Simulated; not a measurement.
# Energy cuts through the bands of monolayer 1T-TiTe₂

A single sheet of 1T-TiTe₂, cut from the crystal (space group P3̄m1), with relaxed atoms (a = 3.777 Å in the plane). On the left, the states along lines of the zone; on the right, cuts at fixed wave vector, each scaled to its own maximum. Calculated with the PBEsol functional (a plane-wave cutoff of 420 eV and 12 × 12 × 1 k-points). Zero is the Fermi level.

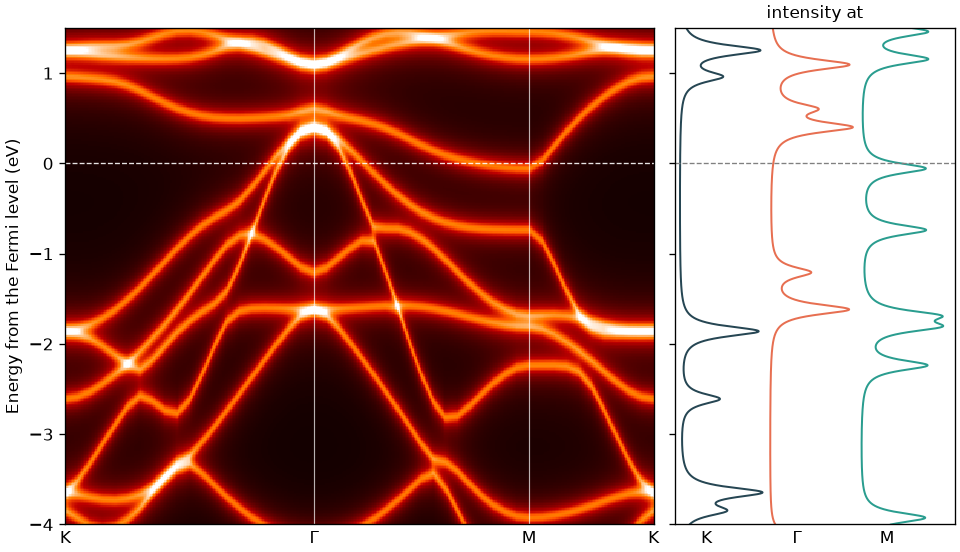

## Read from the plot

1. At which energies does the curve at Γ peak, counting down from zero?
2. Is this a metal or does it have a gap?

## Answers

1. At −1.21 and −1.62 eV.
2. Bands cross the Fermi level on this path, so the sheet is a metal in this calculation.

For this picture levels are drawn 140 meV wide (full width at half height), and joined by number between the computed points, so a crossing can look like a narrow gap; bright means much weight. Kohn–Sham levels stand in for the energies that photoemission would measure, and matrix elements, which fade or hide some bands in a real spectrum, are left out. Photoemission itself sees only the part below zero. Counted by oxidation states this would be a semiconductor: PBEsol makes gaps too small and may have closed this one, or nearly so. The run has no spin–orbit coupling, which matters for Te.

Run time: 21 s on 2 threads of AMD EPYC 7R43 (Zen 3), shared host (SCF, states at listed k-points, fields at the nuclei and DOS, PBEsol, TiTe2, 3 atoms, k-mesh 12×12×1, cutoff 420 eV).
